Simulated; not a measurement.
# SiGeF (quartet): PBE, r2SCAN, PBE0, B3LYP, CAM-B3LYP over vertical spin and charge gaps and displaced geometries, cc-pVDZ, part 2 of 3

Gaussian basis; cc-pVDZ, all electrons in the functionals. Earlier steps stand in the parts before.

### Step 14. r2SCAN, displaced geometry v1

in.yaml reads:

```yaml
crystal:
  periodic: [false, false, false]
  atoms:
    - {symbol: F, position_ang: [-0.028400, -0.666042, 2.274898]}
    - {symbol: Si, position_ang: [-0.029233, 0.576339, 1.260997]}
    - {symbol: Ge, position_ang: [0.018731, -0.048638, -1.082532]}
basis:
  gaussian: {orbitals: cc-pVDZ}
magnetization: {spin_polarized: true, initial_magnetization: 3}
hamiltonian: {xc: {name: r2SCAN}}
output: {forces: true}
```

Run with:

```sh
> dft run in.yaml --threads 1 --pin off --events-out ev --progress --plain --max-ram 2393MiB
```

The log of the run:

```text
Functional definition: r2SCAN
  name "r2SCAN"
  cite "Furness, Kaplan, Ning, Perdew & Sun, J. Phys. Chem. Lett. 11, 8208 (2020) doi:10.1021/acs.jpclett.0c02405"
  cite "Furness, Kaplan, Ning, Perdew & Sun, J. Phys. Chem. Lett. 11, 9248 (2020) doi:10.1021/acs.jpclett.0c03077"
  parent r2scan
  parameter k0 = 0.174
  parameter k1 = 0.065
  parameter a1 = 4.9479
  exchange = r2scan_x(k0 = k0, k1 = k1, a1 = a1)
  correlation = r2scan_c
749 factors; their error is unknown
mean field evaluation 1: about -67107.1750 eV, gradient 2.0e1 eV
mean field evaluation 2: about -67100.5216 eV, gradient 4.9e1 eV
mean field evaluation 4: about -67108.2857 eV, gradient 3.6e0 eV
mean field evaluation 8: about -67108.4150 eV, gradient 8.4e-2 eV
mean field evaluation 16: about -67108.4151 eV, gradient 2.8e-5 eV
mean field -67108.41507296 eV, -2466.1887662139 hartree, gradient 2.8e-5 eV, S^2 3.756030; 3 other end points of the search recorded, 0 dependent functions left out
the calculation of the forces begins
reference -67108.41508344 eV, -2466.1887665988 hartree; 29, 26 occupied and 30, 33 virtual orbitals, 749 factors
Total energy: -67108.41508344 eV, -2466.1887665988 hartree
Atom 0 at    -0.028400    -0.666042     2.274898 Å, force     0.002677    -1.561280     1.176315 eV/Å
Atom 1 at    -0.029233     0.576339     1.260997 Å, force    -0.000508     1.575246    -1.318436 eV/Å
Atom 2 at     0.018731    -0.048638    -1.082532 Å, force    -0.002169    -0.013966     0.142121 eV/Å
Dipole moment:    -0.002780     0.179833     0.012859 e Å
```

Run time: 9 s. Hardware: 1 thread of Arm Neoverse V2, shared host.

From the report: ⟨S²⟩ of the determinant 3.756 (pure quartet: 3.75).

From charge 0, quartet: +0.014 eV.

### Step 15. r2SCAN, displaced geometry v2

in.yaml reads:

```yaml
crystal:
  periodic: [false, false, false]
  atoms:
    - {symbol: F, position_ang: [0.092223, -0.631011, 2.234869]}
    - {symbol: Si, position_ang: [-0.072651, 0.635887, 1.243715]}
    - {symbol: Ge, position_ang: [0.003969, -0.080824, -1.065381]}
basis:
  gaussian: {orbitals: cc-pVDZ}
magnetization: {spin_polarized: true, initial_magnetization: 3}
hamiltonian: {xc: {name: r2SCAN}}
```

Launched as before.

The log of the run, shortened:

```text
Functional definition: r2SCAN
  name "r2SCAN"
  cite "Furness, Kaplan, Ning, Perdew & Sun, J. Phys. Chem. Lett. 11, 8208 (2020) doi:10.1021/acs.jpclett.0c02405"
  cite "Furness, Kaplan, Ning, Perdew & Sun, J. Phys. Chem. Lett. 11, 9248 (2020) doi:10.1021/acs.jpclett.0c03077"
  parent r2scan
[...]
749 factors; their error is unknown
[...]
mean field -67108.44172256 eV, -2466.1897455686 hartree, gradient 3.0e-5 eV, S^2 3.756092; 3 other end points of the search recorded, 0 dependent functions left out
reference -67108.44173300 eV, -2466.1897459521 hartree; 29, 26 occupied and 30, 33 virtual orbitals, 749 factors
Total energy: -67108.44173300 eV, -2466.1897459521 hartree
```

Wall time 8.5 s (1 thread of Arm Neoverse V2, shared host).

From the report: ⟨S²⟩ of the determinant 3.756 (pure quartet: 3.75).

From charge 0, quartet: -0.012 eV.

### Step 16. PBE0, charge 0, quartet

in.yaml reads:

```yaml
crystal:
  periodic: [false, false, false]
  atoms:
    - {symbol: F, position_ang: [0.000000, -0.643638, 2.239660]}
    - {symbol: Si, position_ang: [0.000000, 0.614886, 1.236912]}
    - {symbol: Ge, position_ang: [0.000000, -0.069401, -1.064004]}
basis:
  gaussian: {orbitals: cc-pVDZ}
magnetization: {spin_polarized: true, initial_magnetization: 3}
hamiltonian: {xc: {name: PBE0}}
output: {orbitals: {seedname: orbitals}}
```

Launched as before.

The log of the run, shortened:

```text
Functional definition: PBE0
  name "PBE0"
  cite "Adamo & Barone, J. Chem. Phys. 110, 6158 (1999) doi:10.1063/1.478522"
  cite "Perdew, Burke & Ernzerhof, Phys. Rev. Lett. 77, 3865 (1996) doi:10.1103/PhysRevLett.77.3865"
  parent pbe
[...]
643 factors; integrals over basis functions are off by at most 7.1e-4 eV
[...]
mean field -67097.59152024 eV, -2465.7910079877 hartree, gradient 4.7e-5 eV, S^2 3.754667; 0 other end points of the search recorded, 0 dependent functions left out
reference -67097.59154463 eV, -2465.7910088840 hartree; 29, 26 occupied and 30, 33 virtual orbitals, 643 factors
Total energy: -67097.59154463 eV, -2465.7910088840 hartree
```

Run time: 2.4 s. Hardware: 1 thread of Arm Neoverse V2, shared host.

From the report: ⟨S²⟩ of the determinant 3.755 (pure quartet: 3.75).

### Step 17. PBE0, charge 0, doublet

in.yaml: that of step 16 with these lines changed.

```diff
@@ -8,3 +8,3 @@
   gaussian: {orbitals: cc-pVDZ}
-magnetization: {spin_polarized: true, initial_magnetization: 3}
+magnetization: {spin_polarized: true, initial_magnetization: 1}
 hamiltonian: {xc: {name: PBE0}}
```

Same command.

The log of the run, shortened:

```text
Functional definition: PBE0
  name "PBE0"
  cite "Adamo & Barone, J. Chem. Phys. 110, 6158 (1999) doi:10.1063/1.478522"
  cite "Perdew, Burke & Ernzerhof, Phys. Rev. Lett. 77, 3865 (1996) doi:10.1103/PhysRevLett.77.3865"
  parent pbe
[...]
643 factors; integrals over basis functions are off by at most 7.1e-4 eV
[...]
mean field -67097.51791571 eV, -2465.7883030710 hartree, gradient 5.7e-6 eV, S^2 1.444774; 12 other end points of the search recorded, 0 dependent functions left out
reference -67097.51793841 eV, -2465.7883039056 hartree; 28, 27 occupied and 31, 32 virtual orbitals, 643 factors
Total energy: -67097.51793841 eV, -2465.7883039056 hartree
```

It took 19 s on 1 thread of Arm Neoverse V2, shared host.

From the report: ⟨S²⟩ of the determinant 1.445 (pure doublet: 0.75). The determinant is far from a pure spin state, so its energy mixes those of several spin states (harmless only where they are near-degenerate, as at dissociation).

From charge 0, quartet: +0.074 eV.

### Step 18. PBE0, charge 0, sextet

in.yaml: that of step 17 with these lines changed.

```diff
@@ -8,4 +8,4 @@
   gaussian: {orbitals: cc-pVDZ}
-magnetization: {spin_polarized: true, initial_magnetization: 1}
+magnetization: {spin_polarized: true, initial_magnetization: 5}
 hamiltonian: {xc: {name: PBE0}}
-output: {orbitals: {seedname: orbitals}}
+output: {forces: true, orbitals: {seedname: orbitals}}
```

The command is unchanged.

The log of the run:

```text
Functional definition: PBE0
  name "PBE0"
  cite "Adamo & Barone, J. Chem. Phys. 110, 6158 (1999) doi:10.1063/1.478522"
  cite "Perdew, Burke & Ernzerhof, Phys. Rev. Lett. 77, 3865 (1996) doi:10.1103/PhysRevLett.77.3865"
  parent pbe
  parameter a = 0.25
  parameter kappa = 0.804
  parameter beta = 0.06672455060314922
  exchange = (1 - a)*pbe_x(kappa = kappa, mu = beta*pi^2/3) + a*exact_x
  correlation = pbe_c(beta = beta)
643 factors; integrals over basis functions are off by at most 7.1e-4 eV
mean field evaluation 1: about -67092.5274 eV, gradient 1.4e1 eV
mean field evaluation 2: about -67091.8621 eV, gradient 2.2e1 eV
mean field evaluation 4: about -67093.5016 eV, gradient 5.6e-1 eV
mean field evaluation 8: about -67093.5689 eV, gradient 1.0e-1 eV
mean field evaluation 16: about -67093.5690 eV, gradient 1.1e-4 eV
mean field -67093.56902474 eV, -2465.6431840048 hartree, gradient 2.9e-5 eV, S^2 8.752368; 0 other end points of the search recorded, 0 dependent functions left out
the calculation of the forces begins
reference -67093.56904931 eV, -2465.6431849077 hartree; 30, 25 occupied and 29, 34 virtual orbitals, 643 factors
Total energy: -67093.56904931 eV, -2465.6431849077 hartree
Atom 0 at     0.000000    -0.643638     2.239660 Å, force    -0.000000    -1.409151     1.206726 eV/Å
Atom 1 at     0.000000     0.614886     1.236912 Å, force     0.000000     1.379291    -1.152707 eV/Å
Atom 2 at     0.000000    -0.069401    -1.064004 Å, force     0.000000     0.029861    -0.054019 eV/Å
Dipole moment:     0.000000     0.243111    -0.081597 e Å
```

It took 2.8 s on 1 thread of Arm Neoverse V2, shared host.

From the report: ⟨S²⟩ of the determinant 8.752 (pure sextet: 8.75).

From charge 0, quartet: +4.022 eV.

### Step 19. PBE0, charge 1, triplet

in.yaml: that of step 18 with these lines changed.

```diff
@@ -8,4 +8,5 @@
   gaussian: {orbitals: cc-pVDZ}
-magnetization: {spin_polarized: true, initial_magnetization: 5}
+total_charge: 1
+magnetization: {spin_polarized: true, initial_magnetization: 2}
 hamiltonian: {xc: {name: PBE0}}
-output: {forces: true, orbitals: {seedname: orbitals}}
+output: {orbitals: {seedname: orbitals}}
```

Launched as before.

The log of the run, shortened:

```text
Functional definition: PBE0
  name "PBE0"
  cite "Adamo & Barone, J. Chem. Phys. 110, 6158 (1999) doi:10.1063/1.478522"
  cite "Perdew, Burke & Ernzerhof, Phys. Rev. Lett. 77, 3865 (1996) doi:10.1103/PhysRevLett.77.3865"
  parent pbe
[...]
643 factors; integrals over basis functions are off by at most 7.1e-4 eV
[...]
mean field -67089.89531805 eV, -2465.5081777741 hartree, gradient 3.4e-5 eV, S^2 2.014918; 3 other end points of the search recorded, 0 dependent functions left out
reference -67089.89534069 eV, -2465.5081786058 hartree; 28, 26 occupied and 31, 33 virtual orbitals, 643 factors
Total energy: -67089.89534069 eV, -2465.5081786058 hartree
```

Run time: 3.4 s. Hardware: 1 thread of Arm Neoverse V2, shared host.

From the report: ⟨S²⟩ of the determinant 2.015 (pure triplet: 2.00).

From charge 0, quartet: +7.696 eV.

### Step 20. PBE0, charge 1, quintet

in.yaml: that of step 19 with these lines changed.

```diff
@@ -9,3 +9,3 @@
 total_charge: 1
-magnetization: {spin_polarized: true, initial_magnetization: 2}
+magnetization: {spin_polarized: true, initial_magnetization: 4}
 hamiltonian: {xc: {name: PBE0}}
```

Launched as before.

The log of the run, shortened:

```text
Functional definition: PBE0
  name "PBE0"
  cite "Adamo & Barone, J. Chem. Phys. 110, 6158 (1999) doi:10.1063/1.478522"
  cite "Perdew, Burke & Ernzerhof, Phys. Rev. Lett. 77, 3865 (1996) doi:10.1103/PhysRevLett.77.3865"
  parent pbe
[...]
643 factors; integrals over basis functions are off by at most 7.1e-4 eV
[...]
mean field -67086.86021872 eV, -2465.3966399309 hartree, gradient 6.6e-5 eV, S^2 6.002584; 1 other end points of the search recorded, 0 dependent functions left out
reference -67086.86024363 eV, -2465.3966408464 hartree; 29, 25 occupied and 30, 34 virtual orbitals, 643 factors
Total energy: -67086.86024363 eV, -2465.3966408464 hartree
```

Run time: 2.7 s. Hardware: 1 thread of Arm Neoverse V2, shared host.

From the report: ⟨S²⟩ of the determinant 6.003 (pure quintet: 6.00).

From charge 0, quartet: +10.731 eV.

### Step 21. PBE0, displaced geometry v1

in.yaml reads:

```yaml
crystal:
  periodic: [false, false, false]
  atoms:
    - {symbol: F, position_ang: [-0.028400, -0.666042, 2.274898]}
    - {symbol: Si, position_ang: [-0.029233, 0.576339, 1.260997]}
    - {symbol: Ge, position_ang: [0.018731, -0.048638, -1.082532]}
basis:
  gaussian: {orbitals: cc-pVDZ}
magnetization: {spin_polarized: true, initial_magnetization: 3}
hamiltonian: {xc: {name: PBE0}}
output: {forces: true, orbitals: {seedname: orbitals}}
```

Launched as before.

The log of the run:

```text
Functional definition: PBE0
  name "PBE0"
  cite "Adamo & Barone, J. Chem. Phys. 110, 6158 (1999) doi:10.1063/1.478522"
  cite "Perdew, Burke & Ernzerhof, Phys. Rev. Lett. 77, 3865 (1996) doi:10.1103/PhysRevLett.77.3865"
  parent pbe
  parameter a = 0.25
  parameter kappa = 0.804
  parameter beta = 0.06672455060314922
  exchange = (1 - a)*pbe_x(kappa = kappa, mu = beta*pi^2/3) + a*exact_x
  correlation = pbe_c(beta = beta)
643 factors; integrals over basis functions are off by at most 7.5e-4 eV
mean field evaluation 1: about -67096.2896 eV, gradient 1.9e1 eV
mean field evaluation 2: about -67093.3980 eV, gradient 3.6e1 eV
mean field evaluation 4: about -67097.5211 eV, gradient 8.9e-1 eV
mean field evaluation 8: about -67097.5784 eV, gradient 3.1e-2 eV
mean field evaluation 16: about -67097.5784 eV, gradient 2.6e-5 eV
mean field -67097.57838356 eV, -2465.7905252236 hartree, gradient 2.6e-5 eV, S^2 3.754699; 0 other end points of the search recorded, 0 dependent functions left out
the calculation of the forces begins
reference -67097.57840818 eV, -2465.7905261285 hartree; 29, 26 occupied and 30, 33 virtual orbitals, 643 factors
Total energy: -67097.57840818 eV, -2465.7905261285 hartree
Atom 0 at    -0.028400    -0.666042     2.274898 Å, force     0.002764    -1.511376     1.128360 eV/Å
Atom 1 at    -0.029233     0.576339     1.260997 Å, force    -0.001386     1.538770    -1.234498 eV/Å
Atom 2 at     0.018731    -0.048638    -1.082532 Å, force    -0.001378    -0.027395     0.106138 eV/Å
Dipole moment:    -0.002244     0.186383    -0.024898 e Å
```

Run time: 2.9 s. Hardware: 1 thread of Arm Neoverse V2, shared host.

From the report: ⟨S²⟩ of the determinant 3.755 (pure quartet: 3.75).

From charge 0, quartet: +0.013 eV.

Orbitals, density, ELF and potential are computed afterwards from the orbital file.

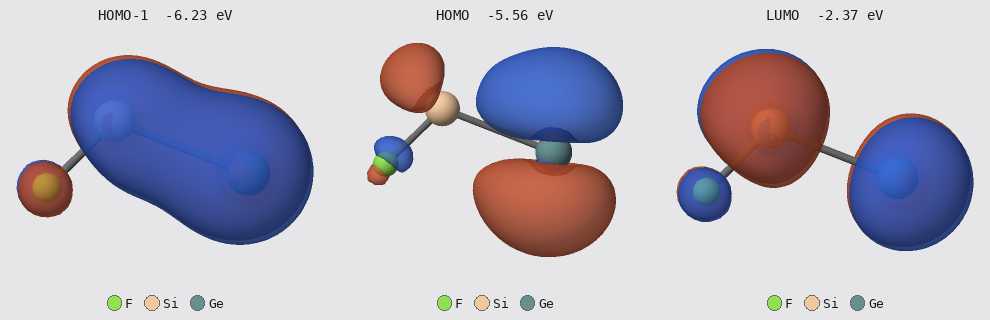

PBE0/cc-pVDZ orbitals (alpha spin) near the gap, drawn at the value that encloses 70 % of each; the two colours are the two signs.

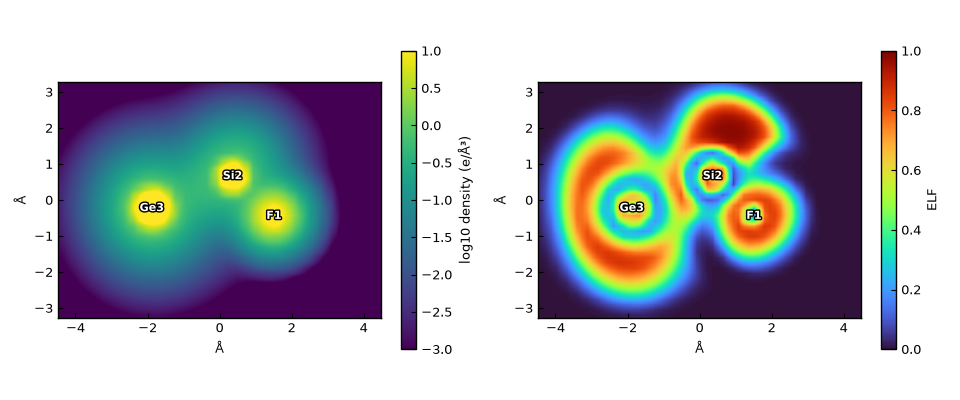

Density (left) and ELF (right) in a plane through or near 3 of the atoms.

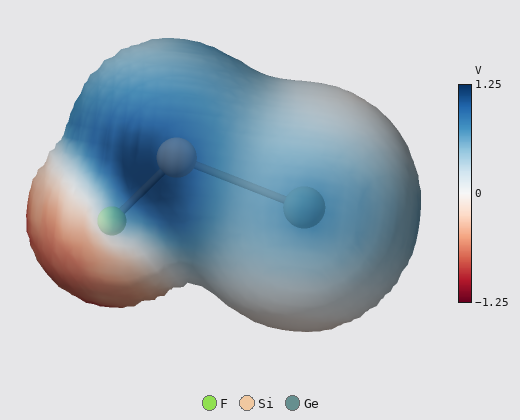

Electrostatic potential on the surface of density 0.002 e/bohr³; red is low, blue high. It runs from -0.77 V near F1 to 1.25 V near Si2.

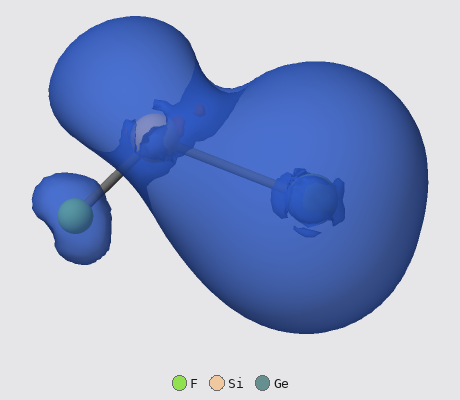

Spin density at ±0.02 e/Å³ (alpha excess blue, beta excess red).

### Step 22. PBE0, displaced geometry v2

in.yaml reads:

```yaml
crystal:
  periodic: [false, false, false]
  atoms:
    - {symbol: F, position_ang: [0.092223, -0.631011, 2.234869]}
    - {symbol: Si, position_ang: [-0.072651, 0.635887, 1.243715]}
    - {symbol: Ge, position_ang: [0.003969, -0.080824, -1.065381]}
basis:
  gaussian: {orbitals: cc-pVDZ}
magnetization: {spin_polarized: true, initial_magnetization: 3}
hamiltonian: {xc: {name: PBE0}}
output: {orbitals: {seedname: orbitals}}
```

Same command.

The log of the run, shortened:

```text
Functional definition: PBE0
  name "PBE0"
  cite "Adamo & Barone, J. Chem. Phys. 110, 6158 (1999) doi:10.1063/1.478522"
  cite "Perdew, Burke & Ernzerhof, Phys. Rev. Lett. 77, 3865 (1996) doi:10.1103/PhysRevLett.77.3865"
  parent pbe
[...]
643 factors; integrals over basis functions are off by at most 7.1e-4 eV
[...]
mean field -67097.60448565 eV, -2465.7914844579 hartree, gradient 6.9e-5 eV, S^2 3.754809; 0 other end points of the search recorded, 0 dependent functions left out
reference -67097.60451002 eV, -2465.7914853534 hartree; 29, 26 occupied and 30, 33 virtual orbitals, 643 factors
Total energy: -67097.60451002 eV, -2465.7914853534 hartree
```

Run time: 2.4 s. Hardware: 1 thread of Arm Neoverse V2, shared host.

From the report: ⟨S²⟩ of the determinant 3.755 (pure quartet: 3.75).

From charge 0, quartet: -0.013 eV.

### Step 23. B3LYP, charge 0, quartet

in.yaml reads:

```yaml
crystal:
  periodic: [false, false, false]
  atoms:
    - {symbol: F, position_ang: [0.000000, -0.643638, 2.239660]}
    - {symbol: Si, position_ang: [0.000000, 0.614886, 1.236912]}
    - {symbol: Ge, position_ang: [0.000000, -0.069401, -1.064004]}
basis:
  gaussian: {orbitals: cc-pVDZ}
magnetization: {spin_polarized: true, initial_magnetization: 3}
hamiltonian: {xc: {name: B3LYP}}
```

Same command.

The log of the run, shortened:

```text
Functional definition: B3LYP
  name "B3LYP"
  cite "Stephens, Devlin, Chabalowski & Frisch, J. Phys. Chem. 98, 11623 (1994) doi:10.1021/j100096a001"
  cite "Becke, Phys. Rev. A 38, 3098 (1988) doi:10.1103/PhysRevA.38.3098"
  cite "Lee, Yang & Parr, Phys. Rev. B 37, 785 (1988) doi:10.1103/PhysRevB.37.785"
  cite "Vosko, Wilk & Nusair, Can. J. Phys. 58, 1200 (1980) doi:10.1139/p80-159"
[...]
643 factors; integrals over basis functions are off by at most 7.1e-4 eV
[...]
mean field -67112.26007862 eV, -2466.3300675654 hartree, gradient 1.3e-5 eV, S^2 3.752950; 0 other end points of the search recorded, 0 dependent functions left out
reference -67112.26027675 eV, -2466.3300748468 hartree; 29, 26 occupied and 30, 33 virtual orbitals, 643 factors
Total energy: -67112.26027675 eV, -2466.3300748468 hartree
```

Run time: 2.3 s. Hardware: 1 thread of Arm Neoverse V2, shared host.

From the report: ⟨S²⟩ of the determinant 3.753 (pure quartet: 3.75).

[end of part 2 of 3]
